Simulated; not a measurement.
**Geometry relaxation, with input and output: AlCr₂C (part 1 of 2)**

The run: geometry relaxation of AlCr₂C (P6₃/mmc, 8 atoms in the cell). Method and program: DFT PBE, scalar-relativistic, plane waves, PAW, no spin polarisation.

The structure derives from a Materials Project entry. Figures and captions count atoms from 1; the log counts them from 0 in places.

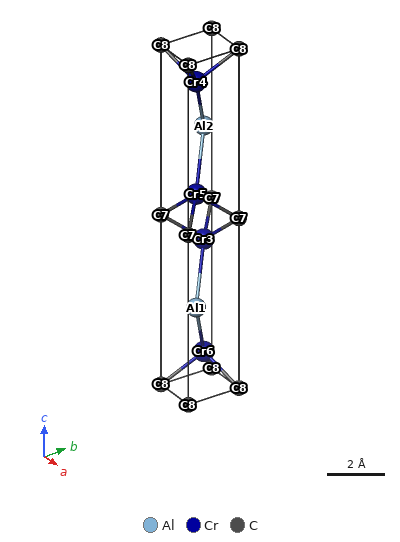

Figure 1. The structure as given in the input (ball-and-stick view of the cell of the calculation, seen slightly off an axis; atoms are numbered from 1 in the order of the input).

Summary

```json
{"quantity": "outcome", "value": "converged"}
{"quantity": "space group (tolerance 0.01 Å)", "value": "P6₃/mmc (194)"}
{"quantity": "electrons treated", "value": "70"}
{"quantity": "free energy", "value": "−15089.3183 eV"}
{"quantity": "Fermi energy", "value": "15.143 eV"}
{"quantity": "gap on the k-point mesh", "value": "none (metallic)"}
{"quantity": "pressure", "value": "3.67 GPa"}
{"quantity": "final volume", "value": "87.10 Å³"}
{"quantity": "field gradient V_zz (10²¹ V/m²)", "value": "Al −3.53, Al −3.53, Cr −0.60, Cr −0.60, Cr −0.60, Cr −0.60, C 0.0649, C 0.0649"}
{"quantity": "largest force (length of the vector) at the end", "value": "under 0.001 eV/Å"}
{"quantity": "final cell", "value": "a = 2.825 Å, b = 2.825 Å, c = 12.601 Å, α = 90.00°, β = 90.00°, γ = 120.00°"}
{"quantity": "hardware", "value": "2 threads of Intel Xeon @ 2.50GHz (Skylake/Cascade Lake), 189 GiB of memory available, shared host"}
{"quantity": "wall time", "value": "61 s (CPU time 1.9 min)"}
{"quantity": "peak memory", "value": "0.61 GiB"}
```

Remarks

The program warns: the SCF threshold is looser than advised for the printed stress. The run has no spin polarisation, so a magnetic state may lie lower.

The input
```yaml
crystal:
  lattice:
    - [2.8251010646, 0.0, 0.0]
    - [-1.4125505323, 2.4466092902, 0.0]
    - [0.0, 0.0, 12.60137368]
  atoms:
    - { symbol: Al, position: [0.6666666667, 0.3333333333, 0.25] }
    - { symbol: Al, position: [0.3333333333, 0.6666666667, 0.75] }
    - { symbol: Cr, position: [0.3333333333, 0.6666666667, 0.4157176941] }
    - { symbol: Cr, position: [0.6666666667, 0.3333333333, 0.9157176941] }
    - { symbol: Cr, position: [0.6666666667, 0.3333333333, 0.5842823059] }
    - { symbol: Cr, position: [0.3333333333, 0.6666666667, 0.0842823059] }
    - { symbol: C, position: [0.0, 0.0, 0.5] }
    - { symbol: C, position: [0.0, 0.0, 0.0] }
basis:
  ecutwfc: 420
  ecutrho_ratio: 4
kpoints:
  mp_grid: { grid: [14, 14, 4] }
hamiltonian:
  xc: pbe
scf:
  occupations: { method: gaussian, width: 0.05 }
output:
  forces: true
  stress: true
  eigenvalues: true
  populations: true
  efg:
    contact_densities: true
    quadrupole_moments_barn: { Al: 0.1466, Cr: -0.15 }
relax:
  f_tol: 0.01
  max_steps: 40
```

Launched with:
```bash
dft run input.yaml --threads 2 --pin off --max-ram 5120MiB --backend cpu --events-out ev --progress --plain --runs-dir out
```

Log
```
Warning: output.stress: scf.convergence.dr2_threshold = 1e-7 eV (the SCF's general default) is looser than the 8e-10 eV advised for a printed stress (1e-10 eV for each atom of the cell: 8). What an SCF threshold leaves in a stress goes as its square root, and in the free energy as the threshold itself, and one threshold admits the most on a small cell: of the crystals measured, under no hybrid functional and no lock of the moments, on runs that ended without the residual-converged pass, on stresses that held no estimate of that error, the worst erred by over 100 MPa in a component at 1e-7 eV an atom and by under 5 at 1e-10. Every solve of this run answers to scf.convergence.dr2_threshold, and the tensor of one is reported: a single SCF on the reported geometry and on this run's grids (its basis.xc_grid and basis.ecutrho_ratio typed), with scf.convergence.dr2_threshold at 8e-10 eV or tighter, prints it and tightens no other solve. Else set scf.convergence.dr2_threshold to 8e-10 eV or tighter. The threshold is an SCF's pass mark: one that does not reach it within its budget of iterations ends unconverged, or closes short of it on a stop that the run arms, and scf.convergence.dr2_threshold's page says what that costs each kind of run
Engine: dft, x86_64-unknown-linux-gnu
Pseudopotentials: kind: paw
Pseudopotential: Al, paw, valence charge 3, recommended cutoff 420 eV (normal), Al.paw
Pseudopotential: Cr, paw, valence charge 14, recommended cutoff 420 eV (normal), Cr.paw
Pseudopotential: C, paw, valence charge 4, recommended cutoff 420 eV (normal), C.paw
Functional definition: PBE
  parameter kappa = 0.804
  parameter beta = 0.06672455060314922
  exchange = pbe_x(kappa = kappa, mu = beta*pi^2/3)
  correlation = pbe_c(beta = beta)
Crystal: 8 atoms, lattice volume = 87.100 Å³
Basis set: ecut = 420 eV, 1735 PW (Γ), exchange–correlation on 40×40×180 points (8 copies of the dense FFT grid, shifted against one another)
Bands: 43, of which v1, the nominal top of the filled ones, is band 35 counted from 1 (34 counted from 0)
Symmetry: 24 space group operations
Space group: P63/mmc (ITA 194), of the structure as read, at distance tolerance 4.4e-5 Å
k-points: 72 of 784
Non-local potential: Al, projectors of the file, l = 0: 2, l = 1: 2, l = 2: 1
Non-local potential: Cr, projectors of the file, l = 0: 3, l = 1: 2, l = 2: 3, l = 3: 1
Non-local potential: C, projectors of the file, l = 0: 2, l = 1: 2, l = 2: 1
PAW form: soft (Blöchl's): semilocal exchange-correlation on the pseudo side does not see the compensation charge
PAW one-centre angular grid: Al, 110 points (default); XC on 64 Gauss nodes
PAW one-centre angular grid: Cr, 590 points (default); XC on 64 Gauss nodes
PAW one-centre angular grid: C, 110 points (default); XC on 64 Gauss nodes
Initial density: superposition of atomic densities (neutral atoms: chi_scale 0, normalization atom), corrected by the library's trained network
Initial wavefunctions: pseudopotential atomic-orbital guess
Functional: x = pbe(κ = 0.804, μ = 0.2195149727645171), c = pbe(β = 0.06672455060314922)
SCF iter   1: F=—  HF=-15089.321085 eV  |F-HF|=—  |Δ(HF+E_count)|=         —  Δρ=9.45e-3  dr2=4.66e-2  ethr=1.77e-3  ⟨swp⟩=6.3  Hψ=11491  notcnv=0
preconditioner: auto → Kerker (q_TF=auto, 2.631 Å⁻¹)  [metal: Δε(μ)=0.011 eV  Ē_g=5.514 eV  σ=0.050 eV  W_gap=0.12  n_scr=28 (ndim 8)  ℏωp=24.5 eV  f_vac=0.000  D(μ)=6.72/eV (n_scr^D=80)]
SCF iter   2: F=—  HF=-15089.315603 eV  |F-HF|=—  |Δ(HF+E_count)|=   5.48e-3  Δρ=4.68e-3  dr2=9.88e-3  ethr=6.66e-5  ⟨swp⟩=2.1  Hψ=4306  notcnv=0  defer=123
SCF iter   3: F=—  HF=-15089.314827 eV  |F-HF|=—  |Δ(HF+E_count)|=   7.77e-4  Δρ=1.35e-3  dr2=1.99e-3  ethr=1.41e-5  ⟨swp⟩=1.6  Hψ=3306  notcnv=0  defer=123
SCF iter   4: F=—  HF=-15089.314506 eV  |F-HF|=—  |Δ(HF+E_count)|=   3.21e-4  Δρ=3.72e-4  dr2=1.65e-4  ethr=2.84e-6  ⟨swp⟩=2.0  Hψ=3989  notcnv=0  defer=123
SCF iter   5: F=—  HF=-15089.314464 eV  |F-HF|=—  |Δ(HF+E_count)|=   4.15e-5  Δρ=1.30e-4  dr2=2.39e-5  ethr=2.36e-7  ⟨swp⟩=2.0  Hψ=4202  notcnv=0  defer=123
SCF iter   6: F=—  HF=-15089.314458 eV  |F-HF|=—  |Δ(HF+E_count)|=   6.32e-6  Δρ=4.80e-5  dr2=2.56e-6  ethr=3.42e-8  ⟨swp⟩=2.1  Hψ=3836  notcnv=0  defer=123
SCF iter   7: F=-15089.314457 eV  HF=-15089.314458 eV  |F-HF|=6.35e-8  |Δ(HF+E_count)|=   2.05e-7  Δρ=8.61e-6  dr2=7.54e-8  ethr=3.57e-9  ⟨swp⟩=8.3  Hψ=10464  notcnv=0
SCF 1 converged in 7 iterations: F = -15089.314457 eV  dr2 = 7.54e-8
  greatest PAW one-centre occupation: 1.000 electrons in one spin orbital (limit 2), on the Cr atom at site 4 (counted from 0), in its partial waves of l = 0
relax step   1: F+E_penalty+E_count = -15089.31445749 eV  Δ(F+E_penalty+E_count) = +0.000e0 eV  max|allowed force component| = 2.141e-1 eV/Å  Δτ_max = 0.0000 Å  (7 SCF iters, dr2 threshold 2.50e-6 eV, accepted)
Initial density: handed on by an earlier stage of this run
Initial wavefunctions: those handed on with the density
iter 1 solved again at ethr=4.39e-6 eV; its pass at ethr=3.10e-3 eV (dr2=3.07e-3 eV) is discarded
SCF iter   1: F=—  HF=-15089.318103 eV  |F-HF|=—  |Δ(HF+E_count)|=         —  Δρ=1.23e-3  dr2=2.99e-3  ethr=4.39e-6  ⟨swp⟩=1.3  Hψ=7945  notcnv=0  defer=120
preconditioner: auto → Kerker (q_TF=auto, 2.631 Å⁻¹)  [metal: Δε(μ)=0.016 eV  Ē_g=5.479 eV  σ=0.050 eV  W_gap=0.18  n_scr=28 (ndim 8)  ℏωp=24.5 eV  f_vac=0.000  D(μ)=6.59/eV (n_scr^D=80)]
SCF iter   2: F=—  HF=-15089.317700 eV  |F-HF|=—  |Δ(HF+E_count)|=   4.02e-4  Δρ=6.22e-4  dr2=1.08e-3  ethr=4.27e-6  ⟨swp⟩=1.0  Hψ=2974  notcnv=0  defer=120
SCF iter   3: F=—  HF=-15089.317456 eV  |F-HF|=—  |Δ(HF+E_count)|=   2.44e-4  Δρ=1.19e-4  dr2=6.14e-5  ethr=1.55e-6  ⟨swp⟩=2.0  Hψ=3860  notcnv=0  defer=120
SCF iter   4: F=—  HF=-15089.317445 eV  |F-HF|=—  |Δ(HF+E_count)|=   1.10e-5  Δρ=7.33e-5  dr2=4.23e-6  ethr=8.77e-8  ⟨swp⟩=2.0  Hψ=3943  notcnv=0  defer=120
iter 5 did not close the SCF: its close was put off for the readings that it lacked (scf_convergence_deferred on its scf_iter line)
SCF iter   5: F=-15089.317443 eV  HF=-15089.317444 eV  |F-HF|=1.15e-6  |Δ(HF+E_count)|=   7.79e-7  Δρ=3.44e-5  dr2=1.12e-6  ethr=6.04e-9  ⟨swp⟩=3.0  Hψ=5884  notcnv=0  defer=120
SCF iter   6: F=-15089.317444 eV  HF=-15089.317444 eV  |F-HF|=1.81e-8  |Δ(HF+E_count)|=   2.10e-7  Δρ=6.61e-6  dr2=3.45e-8  ethr=1.59e-9  ⟨swp⟩=6.1  Hψ=10746  notcnv=0
SCF 2 converged in 6 iterations: F = -15089.317444 eV  dr2 = 3.45e-8
  greatest PAW one-centre occupation: 1.000 electrons in one spin orbital (limit 2), on the Cr atom at site 5 (counted from 0), in its partial waves of l = 0
relax step   2: F+E_penalty+E_count = -15089.31744400 eV  Δ(F+E_penalty+E_count) = -2.987e-3 eV  max|allowed force component| = 9.954e-2 eV/Å  Δτ_max = 0.0048 Å  (6 SCF iters, dr2 threshold 2.86e-6 eV, accepted)
SCF iter   1: F=—  HF=-15089.318788 eV  |F-HF|=—  |Δ(HF+E_count)|=         —  Δρ=1.08e-3  dr2=2.30e-3  ethr=3.27e-5  ⟨swp⟩=2.0  Hψ=5949  notcnv=0  defer=118
preconditioner: auto → Kerker (q_TF=auto, 2.631 Å⁻¹)  [metal: Δε(μ)=0.011 eV  Ē_g=5.470 eV  σ=0.050 eV  W_gap=0.12  n_scr=28 (ndim 8)  ℏωp=24.5 eV  f_vac=0.000  D(μ)=6.50/eV (n_scr^D=80)]
SCF iter   2: F=—  HF=-15089.318478 eV  |F-HF|=—  |Δ(HF+E_count)|=   3.10e-4  Δρ=5.43e-4  dr2=8.21e-4  ethr=3.28e-6  ⟨swp⟩=1.0  Hψ=3672  notcnv=0  defer=119
SCF iter   3: F=—  HF=-15089.318341 eV  |F-HF|=—  |Δ(HF+E_count)|=   1.36e-4  Δρ=1.07e-4  dr2=4.70e-5  ethr=1.17e-6  ⟨swp⟩=2.0  Hψ=3870  notcnv=0  defer=119
SCF iter   4: F=—  HF=-15089.318276 eV  |F-HF|=—  |Δ(HF+E_count)|=   6.57e-5  Δρ=6.50e-5  dr2=3.42e-6  ethr=6.71e-8  ⟨swp⟩=2.0  Hψ=4077  notcnv=0  defer=119
SCF iter   5: F=—  HF=-15089.318275 eV  |F-HF|=—  |Δ(HF+E_count)|=   5.99e-7  Δρ=3.06e-5  dr2=8.75e-7  ethr=4.88e-9  ⟨swp⟩=3.0  Hψ=5844  notcnv=0  defer=119
SCF iter   6: F=-15089.318275 eV  HF=-15089.318275 eV  |F-HF|=2.35e-8  |Δ(HF+E_count)|=   1.63e-7  Δρ=6.65e-6  dr2=3.62e-8  ethr=8.85e-10  ⟨swp⟩=7.9  Hψ=11569  notcnv=0
SCF 3 converged in 6 iterations: F = -15089.318275 eV  dr2 = 3.62e-8
relax step   3: F+E_penalty+E_count = -15089.31827502 eV  Δ(F+E_penalty+E_count) = -8.310e-4 eV  max|allowed force component| = 2.651e-4 eV/Å  Δτ_max = 0.0042 Å  (6 SCF iters, dr2 threshold 6.19e-7 eV, accepted)
iter 1 solved again at ethr=4.15e-11 eV; its pass at ethr=3.10e-3 eV (dr2=2.90e-8 eV) is discarded
SCF iter   1: F=—  HF=-15089.318334 eV  |F-HF|=—  |Δ(HF+E_count)|=         —  Δρ=6.45e-6  dr2=2.90e-8  ethr=4.15e-11  ⟨swp⟩=1.0  Hψ=7920  notcnv=0
preconditioner: auto → Kerker (q_TF=auto, 2.631 Å⁻¹)  [metal: Δε(μ)=0.010 eV  Ē_g=5.472 eV  σ=0.050 eV  W_gap=0.12  n_scr=28 (ndim 8)  ℏωp=24.5 eV  f_vac=0.000  D(μ)=6.52/eV (n_scr^D=80)]
iter 2 did not close the SCF: its close was put off for the readings that it lacked (scf_convergence_deferred on its scf_iter line)
SCF iter   2: F=-15089.318275 eV  HF=-15089.318275 eV  |F-HF|=7.26e-9  |Δ(HF+E_count)|=   5.88e-5  Δρ=3.39e-6  dr2=1.23e-8  ethr=4.14e-11  ⟨swp⟩=2.1  Hψ=4449  notcnv=0
iter 3 did not close the SCF: its close was put off for the readings that it lacked (scf_convergence_deferred on its scf_iter line)
SCF iter   3: F=-15089.318275 eV  HF=-15089.318275 eV  |F-HF|=1.19e-9  |Δ(HF+E_count)|=   1.86e-9  Δρ=1.16e-6  dr2=1.77e-9  ethr=1.76e-11  ⟨swp⟩=2.0  Hψ=3592  notcnv=0
iter 4 did not close the SCF: its close was put off for the readings that it lacked (scf_convergence_deferred on its scf_iter line)
SCF iter   4: F=-15089.318275 eV  HF=-15089.318275 eV  |F-HF|=2.84e-10  |Δ(HF+E_count)|=  5.20e-10  Δρ=4.23e-7  dr2=2.88e-10  ethr=2.53e-12  ⟨swp⟩=2.0  Hψ=3909  notcnv=0
iter 5 did not close the SCF: its close was put off for the readings that it lacked (scf_convergence_deferred on its scf_iter line)
SCF iter   5: F=-15089.318275 eV  HF=-15089.318275 eV  |F-HF|=3.82e-11  |Δ(HF+E_count)|=  5.46e-11  Δρ=2.44e-7  dr2=3.89e-11  ethr=1.00e-12  ⟨swp⟩=2.1  Hψ=3841  notcnv=0
SCF iter   6: F=-15089.318275 eV  HF=-15089.318275 eV  |F-HF|=0.00e0  |Δ(HF+E_count)|=  1.09e-11  Δρ=2.98e-8  dr2=1.15e-12  ethr=1.00e-12  ⟨swp⟩=1.0  Hψ=6359  notcnv=0
SCF 4 converged in 6 iterations: F = -15089.318275 eV  dr2 = 1.15e-12
relax step   4: F+E_penalty+E_count = -15089.31827504 eV  Δ(F+E_penalty+E_count) = -1.743e-8 eV  max|allowed force component| = 2.417e-4 eV/Å  Δτ_max = 0.0000 Å  (6 SCF iters, accepted)
```

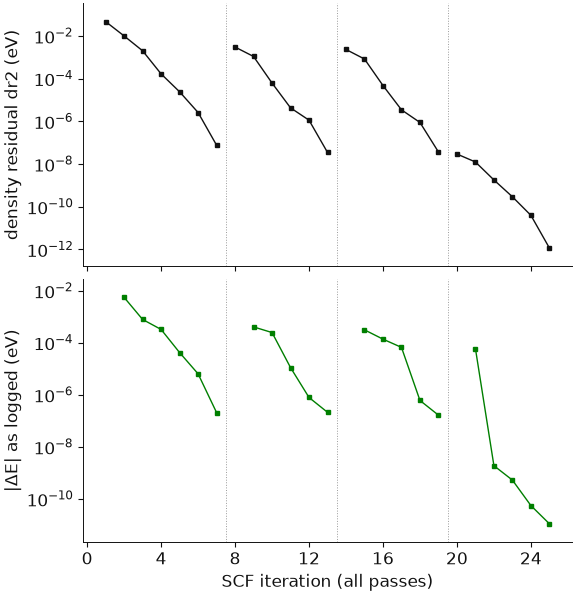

Figure 2. Convergence of the self-consistent field: density residual dr2 and size of the energy change against the SCF iteration. The dotted lines part the SCF passes of the relaxation: geometry steps, rejected trials and re-solves on a re-selected basis. The passes take 7, 6, 6 and 6 iterations.
